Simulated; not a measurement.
Run report: SiC8, single-point calculation

The run: single-point calculation of SiC8 (slab, 9 atoms in the cell). Method and program: DFT, PBE, dispersion d3bj, plane waves, PAW, PAW set soft_1, spin-polarised.

The structure derives from an entry of the Crystallography Open Database. Figures and captions count atoms from 1; the log counts them from 0 in places.

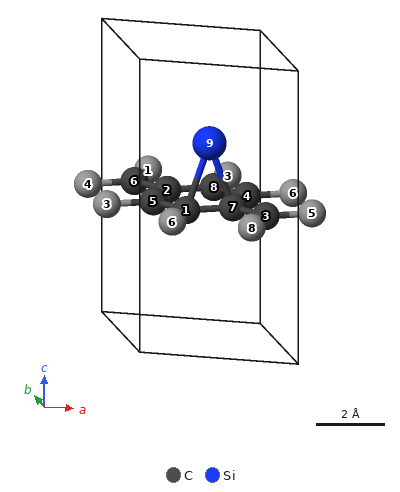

Figure 1. The structure (ball-and-stick view of the cell of the calculation, with the vacuum cut short, seen slightly off an axis; neighbours outside the cell are drawn fainter; atoms are numbered from 1 in the order of the input). Near neighbours in the crystal (not all of them lie inside the picture): C has 3 C at 1.42 Å and 1 Si at 2.14 Å; C has 3 C at 1.42 Å; Si has 2 C at 2.14 Å.

### Input file
```yaml
crystal:
  lattice:
    - [4.9313048819, 0.0, 0.0]
    - [-2.4656524409, 4.2706353015, 0.0]
    - [0.0, 0.0, 15.5000331942]
  atoms:
    - { symbol: C, position: [0.3333333333, 0.1666666667, 0.2580650342] }
    - { symbol: C, position: [0.3333333333, 0.6666666667, 0.2580650342] }
    - { symbol: C, position: [0.8333333333, 0.1666666667, 0.2580650342] }
    - { symbol: C, position: [0.8333333333, 0.6666666666, 0.2580650342] }
    - { symbol: C, position: [0.1666666667, 0.3333333334, 0.2580650342] }
    - { symbol: C, position: [0.1666666667, 0.8333333333, 0.2580650342] }
    - { symbol: C, position: [0.6666666667, 0.3333333334, 0.2580650342] }
    - { symbol: C, position: [0.6666666667, 0.8333333333, 0.2580650342] }
    - { symbol: Si, position: [0.5, 0.25, 0.3879798178], spin: 2.0 }
basis:
  ecutwfc: 420
  ecutrho_ratio: 4
kpoints:
  mp_grid: { grid: [6, 6, 1] }
hamiltonian:
  xc: pbe
  pseudopotentials: { kind: paw, paw: { folder: soft_1 } }
  dispersion: d3bj
scf:
  occupations: { method: gaussian, width: 0.1 }
output:
  forces: true
  eigenvalues: true
magnetization:
  spin_polarized: true
efield:
  axis: 3
  dipole_correction: true
  ramp_width: 0.04
```

Hardware: 1 thread of Arm Neoverse V1, 24 GiB of memory available, shared host.

Run as:
```bash
dft run input.yaml --threads 1 --pin off --max-ram 3072MiB --backend cpu --events-out ev --progress --plain --runs-dir out
```

### Log
```
Engine: dft, aarch64-unknown-linux-gnu
Pseudopotentials: kind: paw
Pseudopotential: C, paw, valence charge 4, recommended cutoff 420 eV (normal), [file]
Pseudopotential: Si, paw, valence charge 4, recommended cutoff 420 eV (normal), [file]
Functional definition: PBE
  parameter kappa = 0.804
  parameter beta = 0.06672455060314922
  exchange = pbe_x(kappa = kappa, mu = beta*pi^2/3)
  correlation = pbe_c(beta = beta)
Crystal: 9 atoms, lattice volume = 326.428 Å³
Basis set: ecut = 420 eV, 6429 PW (Γ), exchange–correlation on 72×72×216 points (8 copies of the dense FFT grid, shifted against one another)
Bands: 28, of which v1, the nominal top of the filled ones, is band 18 counted from 1 (17 counted from 0)
Symmetry: 4 space group operations
k-points: 13 of 36
Non-local potential: C, projectors of the file, l = 0: 2, l = 1: 2, l = 2: 1
Non-local potential: Si, projectors of the file, l = 0: 2, l = 1: 2, l = 2: 1
PAW form: soft (Blöchl's): semilocal exchange-correlation on the pseudo side does not see the compensation charge
PAW one-centre angular grid: C, 110 points (default); XC on 64 Gauss nodes
PAW one-centre angular grid: Si, 110 points (default); XC on 64 Gauss nodes
Initial density: superposition of atomic densities (neutral atoms: chi_scale 0, normalization atom)
Starting moments: Σ|m| = 2 μB on 1 of 9 sites
Initial wavefunctions: pseudopotential atomic-orbital guess
Functional: x = pbe(κ = 0.804, μ = 0.2195149727645171), c = pbe(β = 0.06672455060314922)
SCF iter   1: F=—  HF=-2646.814281 eV  |F-HF|=—  |Δ(HF+E_count)|=         —  Δρ=3.55e-2 (↑3.55e-2 ↓3.18e-2)  dr2=2.38e1  dr2_m=3.33e-1  M=0.120 μB ∫|m|=0.235 μB  β_m=0.30  ethr=3.10e-3  p=-0.000 e·Å  D=-1.08e-7 V/Å  ΔV_dip=0.00 eV  dr2_dipole=1.76e0  V_vac-E_F(+/−)=6.79/6.79 eV  ⟨swp⟩=9.1  Hψ=4760  notcnv=0  defer=17
efield: sawtooth ramp at fractional position 0.8030 (placed from the atoms, in the widest stretch of the axis that holds none; the zero of the levels goes with the place), width 0.0400; the density the first Hamiltonian is built on has a dipole p = -0.000 e·Å; the dipole correction subtracts the counter field D = -1.08e-7 V/Å, which shifts the + side's vacuum level by +0.00 eV against the − side's; the planar-averaged density in the ramp window peaks in size at 6.2e-7 e/Å³
preconditioner: auto → Resta (q_TF=auto, 1.889 Å⁻¹)  ε∞=1.7  [insulator: Δε(μ)=0.119 eV  Ē_g=14.216 eV  σ=0.100 eV  W_gap=0.59  n_scr=38 (ndim 8)  ℏωp=11.7 eV  f_vac=0.623  D(μ)=1.24/eV (n_scr^D=4)  ε∞_Penn≈1.7  vacuum switching on, ρ_ref=1.5e-2 e/Å³]
spin=Collinear: Resta preconditioning applied to the charge; magnetization (m = ρ↑ − ρ↓) channel mixes plain (no charge-response kernel on spin).
SCF iter   2: F=—  HF=-2642.101501 eV  |F-HF|=—  |Δ(HF+E_count)|=    4.71e0  Δρ=1.98e-2 (↑1.95e-2 ↓1.98e-2)  dr2=6.57e0  dr2_m=3.98e-2  M=1.292 μB ∫|m|=1.365 μB  β_m=0.30  ethr=3.10e-3  p=0.493 e·Å  D=2.73e-1 V/Å  ΔV_dip=-4.23 eV  dr2_dipole=1.46e0  V_vac-E_F(+/−)=3.14/7.38 eV  ⟨swp⟩=5.1  Hψ=1963  notcnv=0  defer=106  κ⁻¹=1.0e0(r=1)
preconditioner: auto → LDOS  [metal: Δε(μ)=0.025 eV  Ē_g=13.519 eV  σ=0.100 eV  W_gap=0.14  n_scr=38 (ndim 8)  ℏωp=12.3 eV  f_vac=0.636  D(μ)=3.33/eV (n_scr^D=6)]
spin=Collinear: LDOS preconditioning applied to the charge; magnetization (m = ρ↑ − ρ↓) channel mixes plain (no charge-response kernel on spin).
SCF iter   3: F=—  HF=-2641.067449 eV  |F-HF|=—  |Δ(HF+E_count)|=    1.03e0  Δρ=1.45e-2 (↑1.44e-2 ↓1.45e-2)  dr2=2.25e0  dr2_m=3.10e-2  M=0.967 μB ∫|m|=1.024 μB  β_m=0.30  ethr=3.10e-3  p=0.236 e·Å  D=1.31e-1 V/Å  ΔV_dip=-2.03 eV  dr2_dipole=6.69e-2  V_vac-E_F(+/−)=3.98/6.01 eV  ⟨swp⟩=4.0  Hψ=1457  notcnv=0  defer=114  κ⁻¹=1.7e-2(r=2)
SCF iter   4: F=—  HF=-2640.282862 eV  |F-HF|=—  |Δ(HF+E_count)|=   7.85e-1  Δρ=4.53e-3 (↑3.70e-3 ↓4.53e-3)  dr2=4.23e-1  dr2_m=1.37e-2  M=1.093 μB ∫|m|=1.141 μB  β_m=0.30  ethr=3.10e-3  p=0.063 e·Å  D=3.51e-2 V/Å  ΔV_dip=-0.54 eV  dr2_dipole=9.28e-2  V_vac-E_F(+/−)=3.60/4.15 eV  ⟨swp⟩=3.5  Hψ=1634  notcnv=0  defer=103  κ⁻¹=3.9e-4(r=3)
SCF iter   5: F=—  HF=-2640.284269 eV  |F-HF|=—  |Δ(HF+E_count)|=   1.41e-3  Δρ=3.32e-3 (↑3.32e-3 ↓2.87e-3)  dr2=1.34e-1  dr2_m=1.63e-2  M=0.799 μB ∫|m|=0.854 μB  β_m=0.30  ethr=1.17e-3  p=-0.031 e·Å  D=-1.70e-2 V/Å  ΔV_dip=0.26 eV  dr2_dipole=2.90e-2  V_vac-E_F(+/−)=4.03/3.76 eV  ⟨swp⟩=3.8  Hψ=1216  notcnv=0  defer=86  κ⁻¹=3.3e-4(r=4)
SCF iter   6: F=—  HF=-2640.309931 eV  |F-HF|=—  |Δ(HF+E_count)|=   2.57e-2  Δρ=1.80e-3 (↑1.36e-3 ↓1.80e-3)  dr2=9.72e-3  dr2_m=6.71e-3  M=0.875 μB ∫|m|=0.920 μB  β_m=0.30  ethr=3.72e-4  p=0.004 e·Å  D=2.28e-3 V/Å  ΔV_dip=-0.04 eV  dr2_dipole=1.75e-3  V_vac-E_F(+/−)=3.79/3.83 eV  ⟨swp⟩=2.9  Hψ=1067  notcnv=0  defer=86  κ⁻¹=3.1e-5(r=5)
SCF iter   7: F=—  HF=-2640.320178 eV  |F-HF|=—  |Δ(HF+E_count)|=   1.02e-2  Δρ=1.57e-3 (↑1.57e-3 ↓1.36e-3)  dr2=1.27e-2  dr2_m=5.56e-3  M=0.795 μB ∫|m|=0.841 μB  β_m=0.30  ethr=2.70e-5  p=-0.017 e·Å  D=-9.44e-3 V/Å  ΔV_dip=0.15 eV  dr2_dipole=3.20e-3  V_vac-E_F(+/−)=3.86/3.71 eV  ⟨swp⟩=2.2  Hψ=1166  notcnv=0  defer=89  κ⁻¹=7.4e-6(r=6)
SCF iter   8: F=—  HF=-2640.324958 eV  |F-HF|=—  |Δ(HF+E_count)|=   4.78e-3  Δρ=1.04e-3 (↑1.02e-3 ↓1.04e-3)  dr2=2.59e-4  dr2_m=3.14e-3  M=0.793 μB ∫|m|=0.836 μB  β_m=1.20  ethr=2.70e-5  p=-0.006 e·Å  D=-3.41e-3 V/Å  ΔV_dip=0.05 eV  dr2_dipole=5.43e-5  V_vac-E_F(+/−)=3.79/3.74 eV  ⟨swp⟩=2.0  Hψ=799  notcnv=0  defer=93
Mixer restart at iter 8: flushing history
spin-set hold released at iteration 8 (site moments contracting): the magnetisation degrees of freedom join the quasi-Newton model from the next iteration; the mixer history was flushed
SCF iter   9: F=—  HF=-2640.335968 eV  |F-HF|=—  |Δ(HF+E_count)|=   1.10e-2  Δρ=4.50e-4 (↑4.50e-4 ↓4.26e-4)  dr2=1.13e-3  dr2_m=4.97e-4  M=0.694 μB ∫|m|=0.731 μB  β_m=0.39  ethr=7.20e-7  p=-0.006 e·Å  D=-3.13e-3 V/Å  ΔV_dip=0.05 eV  dr2_dipole=2.86e-4  V_vac-E_F(+/−)=3.80/3.75 eV  ⟨swp⟩=3.6  Hψ=1548  notcnv=0  defer=93
density mixer auto → msr1: a metal under ldos (density of states about μ 0.75 of a free-electron gas's, 38 screened modes)
SCF iter  10: F=—  HF=-2640.336253 eV  |F-HF|=—  |Δ(HF+E_count)|=   2.85e-4  Δρ=3.87e-4 (↑3.87e-4 ↓3.70e-4)  dr2=6.11e-4  dr2_m=3.88e-4  M=0.683 μB ∫|m|=0.720 μB  β_m=0.69  ethr=7.20e-7  p=-0.005 e·Å  D=-2.53e-3 V/Å  ΔV_dip=0.04 eV  dr2_dipole=1.56e-4  V_vac-E_F(+/−)=3.80/3.76 eV  ⟨swp⟩=2.0  Hψ=942  notcnv=0  defer=93
SCF iter  11: F=—  HF=-2640.338304 eV  |F-HF|=—  |Δ(HF+E_count)|=   2.05e-3  Δρ=1.35e-4 (↑1.19e-4 ↓1.35e-4)  dr2=1.40e-5  dr2_m=4.55e-5  M=0.615 μB ∫|m|=0.647 μB  β_m=0.85  ethr=7.20e-7  p=-0.001 e·Å  D=-6.81e-4 V/Å  ΔV_dip=0.01 eV  dr2_dipole=9.12e-7  V_vac-E_F(+/−)=3.78/3.77 eV  ⟨swp⟩=3.0  Hψ=1498  notcnv=0  defer=93
SCF iter  12: F=—  HF=-2640.338634 eV  |F-HF|=—  |Δ(HF+E_count)|=   3.30e-4  Δρ=5.72e-5 (↑5.54e-5 ↓5.72e-5)  dr2=5.28e-6  dr2_m=8.90e-6  M=0.588 μB ∫|m|=0.622 μB  β_m=0.92  ethr=3.89e-8  p=-0.000 e·Å  D=-2.45e-4 V/Å  ΔV_dip=0.00 eV  dr2_dipole=1.66e-7  V_vac-E_F(+/−)=3.78/3.78 eV  ⟨swp⟩=3.5  Hψ=1683  notcnv=0  defer=93
SCF iter  13: F=—  HF=-2640.338699 eV  |F-HF|=—  |Δ(HF+E_count)|=   6.49e-5  Δρ=1.46e-5 (↑1.46e-5 ↓1.46e-5)  dr2=1.91e-6  dr2_m=4.74e-7  M=0.571 μB ∫|m|=0.607 μB  β_m=0.96  ethr=1.47e-8  p=-0.000 e·Å  D=-3.02e-5 V/Å  ΔV_dip=0.00 eV  dr2_dipole=9.00e-8  V_vac-E_F(+/−)=3.78/3.78 eV  ⟨swp⟩=3.3  Hψ=1450  notcnv=0  defer=93
SCF iter  14: F=—  HF=-2640.338701 eV  |F-HF|=—  |Δ(HF+E_count)|=   2.48e-6  Δρ=5.14e-6 (↑5.14e-6 ↓4.33e-6)  dr2=2.70e-7  dr2_m=4.01e-8  M=0.568 μB ∫|m|=0.605 μB  β_m=0.98  ethr=5.30e-9  p=0.000 e·Å  D=1.32e-5 V/Å  ΔV_dip=-0.00 eV  dr2_dipole=2.08e-8  V_vac-E_F(+/−)=3.78/3.78 eV  ⟨swp⟩=3.0  Hψ=1253  notcnv=0  defer=93
SCF iter  15: F=—  HF=-2640.338702 eV  |F-HF|=—  |Δ(HF+E_count)|=   3.92e-7  Δρ=2.61e-6 (↑2.02e-6 ↓2.61e-6)  dr2=3.32e-8  dr2_m=1.36e-8  M=0.567 μB ∫|m|=0.604 μB  β_m=0.99  ethr=2.78e-10  p=0.000 e·Å  D=1.71e-5 V/Å  ΔV_dip=-0.00 eV  dr2_dipole=2.62e-9  V_vac-E_F(+/−)=3.78/3.78 eV  ⟨swp⟩=20.8  Hψ=5654  notcnv=0
SCF iter  16: F=—  HF=-2640.338702 eV  |F-HF|=—  |Δ(HF+E_count)|=   1.04e-7  Δρ=1.36e-6 (↑9.87e-7 ↓1.36e-6)  dr2=6.95e-9  dr2_m=3.42e-9  M=0.567 μB ∫|m|=0.604 μB  β_m=1.00  ethr=9.23e-11  p=0.000 e·Å  D=2.75e-5 V/Å  ΔV_dip=-0.00 eV  dr2_dipole=1.46e-9  V_vac-E_F(+/−)=3.78/3.78 eV  ⟨swp⟩=8.7  Hψ=3171  notcnv=0
SCF iter  17: F=—  HF=-2640.338702 eV  |F-HF|=—  |Δ(HF+E_count)|=   4.68e-8  Δρ=5.10e-7 (↑4.26e-7 ↓5.10e-7)  dr2=1.47e-9  dr2_m=4.45e-10  M=0.567 μB ∫|m|=0.604 μB  β_m=1.00  ethr=1.93e-11  p=0.000 e·Å  D=3.70e-5 V/Å  ΔV_dip=-0.00 eV  dr2_dipole=8.91e-11  V_vac-E_F(+/−)=3.78/3.78 eV  ⟨swp⟩=8.2  Hψ=3022  notcnv=0
SCF iter  18: F=-2640.338702 eV  HF=-2640.338702 eV  |F-HF|=8.64e-10  |Δ(HF+E_count)|=   4.11e-9  Δρ=1.40e-7 (↑1.40e-7 ↓1.03e-7)  dr2=1.17e-10  dr2_m=2.33e-11  M=0.567 μB ∫|m|=0.604 μB  ethr=4.08e-12  p=0.000 e·Å  D=4.06e-5 V/Å  ΔV_dip=-0.00 eV  dr2_dipole=4.21e-12  V_vac-E_F(+/−)=3.78/3.78 eV  ⟨swp⟩=5.8  Hψ=2459  notcnv=0
SCF 1 converged in 18 iterations: F = -2640.338702 eV  dr2 = 1.17e-10
  greatest PAW one-centre occupation: 0.747 electrons in one spin orbital (limit 2), on the Si atom at site 8 (counted from 0), in its partial waves of l = 0
```

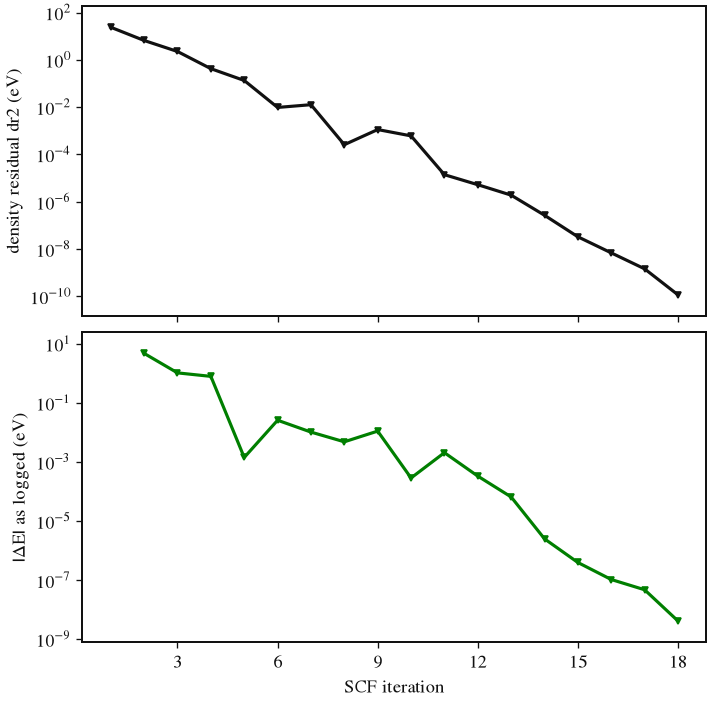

Figure 2. Convergence of the self-consistent field: density residual dr2 and size of the energy change against the SCF iteration. The residual comes down, with one marked jump up, by a factor of about 4, at step 9.

```
SCF converged after 18 iterations
Magnetization: 0.5671 μB (18.2835 up, 17.7165 down)
Absolute magnetization: 0.6057 μB (∫|ρ↑−ρ↓|, with the PAW one-centre terms)
Spin contamination: 0.0597 ħ² per cell (⟨S²⟩ above its minimum at these occupations)
Per-site moments (μB) at R_I (Å): [(-0.0008760692629901683, 0.5872123538976707), (0.004499091907059536, 0.5872123538976706), (5.0166061852581746e-5, 0.5872123538976708), (5.0166061852562745e-5, 0.5872123538976708), (5.016606185255805e-5, 0.5872123538976707), (5.016606185254243e-5, 0.5872123538976706), (-0.0008760692629901762, 0.5872123538976708), (0.004499091907059529, 0.5872123538976708), (0.12698713399146877, 0.8810078038790911)]
Free energy (F): -2640.338702 eV
Harris-Foulkes:  -2640.338702 eV  (|F-HF|=8.64e-10)
Internal energy: -2640.318655 eV  (E = F + TS)
E sigma→0 (E₀):  -2640.328679 eV
Entropy (-TS):   -0.020047 eV (-2.227 meV/atom)
Fermi energy:    -0.637022 eV
Dipole field:    D = 0.000043 V/Å  (p = 0.000077 e·Å, saw-weighted, corrected)
Work function:   Φ+ = 3.7774 eV   Φ− = 3.7781 eV
Levels:          The Fermi level and band energies are counted from a zero that moves with the ramp; work functions are not
--- Per-component energies (eV) ---
  E_band       = -355.865302
  E_kinetic    = 750.646063
  E_local      = -10928.910684  (includes V_loc(G=0)·N_el)
  E_nonlocal   = 210.569375
  E_hartree    = 5092.434138
  E_xc         = -431.660087
  E_vxc        = -509.548942  (∫ρ·V_xc dr)
  E_paw        = -1311.455090  (= ΣΔE_a)
  E_vpaw       = -63.490711  (= ΣTr[D̂ρ^β])
  E_aug_tail   = 0.000179  (compensation charges beyond the density's cutoff)
  E_efield     = 0.000000  (sawtooth field / dipole correction)
  E_vefield    = 0.001204  (∫n·V_field dr)
  E_ewald      = 3979.059428
  E_disp       = -1.001979  (pairwise vdW)
  E_smearing   = -0.020047  (= −TS)
  E_closure    = 0.000000  (closes the sum)
  Σ components = -2640.338702   (vs F -2640.338702, Δ=0.00e0)
--- Forces (eV/Å), atoms counted from 1 ---
  atom   1  C     -0.58752990    -0.33921055     0.48560794
  atom   2  C     -0.47020231    -0.27147143    -0.33227220
  atom   3  C      0.61818361    -0.81617793    -0.07438053
  atom   4  C     -0.39773901     0.94345168    -0.07438053
  atom   5  C     -0.61818361     0.81617793    -0.07438053
  atom   6  C      0.39773901    -0.94345168    -0.07438053
  atom   7  C      0.58752990     0.33921055     0.48560794
  atom   8  C      0.47020231     0.27147143    -0.33227220
  atom   9  Si    -0.00000000     0.00000000    -0.00916474
  max |Σ_I F_I| component: 1.54e-5 eV/Å
--- Band table (eV; the first three rows and the last of 26) ---
  k-point 0 ↑: bands = ["-21.0409", "-16.0767", "-15.6997", "-15.5425", "-14.6921", "-14.6545", "-14.5234", "-10.2900", "-7.8330", "-7.7578", "-7.7301", "-6.2918", "-4.4670", "-4.4465", "-4.3381", "-4.1911", "-3.7134", "-1.5603", "-0.6517", "-0.3798", "1.7578", "1.7867", "1.8042", "2.5602", "3.7542", "3.9374", "5.1629", "5.7818"]
  k-point 1 ↑: bands = ["-20.8797", "-17.0774", "-16.1268", "-16.0623", "-14.0987", "-13.9474", "-13.0948", "-10.1398", "-8.2862", "-8.2406", "-7.6161", "-6.4079", "-5.0469", "-4.8069", "-4.6814", "-4.4582", "-3.9990", "-1.1862", "-0.3853", "0.0945", "1.6921", "1.8159", "1.9538", "2.8302", "3.9190", "4.2562", "5.4985", "5.8512"]
  k-point 2 ↑: bands = ["-20.4047", "-18.4150", "-16.5669", "-16.4830", "-12.9296", "-12.7804", "-11.0256", "-9.7902", "-9.3958", "-9.3837", "-7.1583", "-6.9592", "-6.6198", "-5.4935", "-5.3626", "-4.6691", "-4.1731", "-0.9158", "-0.0431", "0.4586", "1.6655", "2.3276", "3.2279", "3.5179", "4.2566", "4.7964", "5.3562", "5.9206"]
  k-point 12 ↓: bands = ["-19.7625", "-19.3568", "-16.7541", "-16.5760", "-11.9038", "-11.8751", "-10.6495", "-10.3072", "-9.2269", "-8.7662", "-8.7154", "-7.4984", "-6.4112", "-6.3277", "-5.3301", "-4.3162", "-4.1968", "-0.7479", "0.8478", "1.2578", "1.3241", "2.3790", "4.4703", "4.5116", "4.8305", "5.0125", "5.4086", "5.5586"]
```

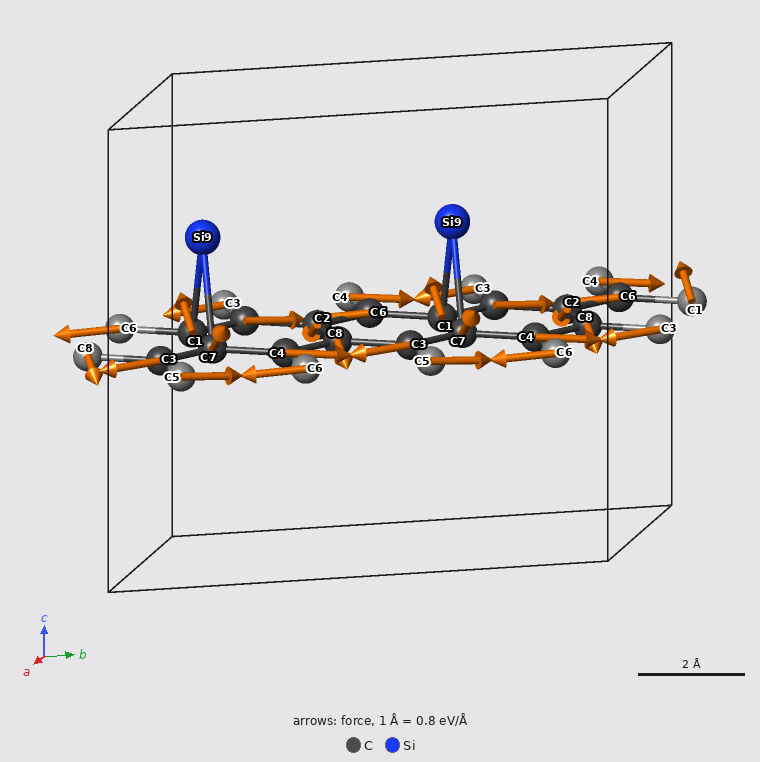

Figure 3. Forces on the atoms as orange arrows (ball-and-stick view of the 1 × 2 repeat of the cell, with the vacuum cut short, seen slightly off an axis; neighbours outside the cell are drawn fainter; atoms are numbered from 1 in the order of the input); the smallest are left out. The largest act on C3, C4, C5, C6 (1.03 eV/Å); C1, C7 (0.83 eV/Å); C2, C8 (0.64 eV/Å). The geometry is not a stationary point of this energy.

### Key numbers

| quantity | value |
| --- | --- |
| outcome | converged |
| electrons treated | 36 |
| free energy | −2640.3387 eV |
| Fermi energy | −0.637 eV |
| gap on the k-point mesh | none (metallic) |
| net moment of the cell | 0.57 μB |
| integrated absolute moment | 0.61 μB |
| largest force (length of the vector) | 1.027 eV/Å |
| wall time | 45 s |
| peak memory | 0.54 GiB |

### Remarks

Settings chosen away from the usual ones: basis.ecutrho_ratio set to 4.
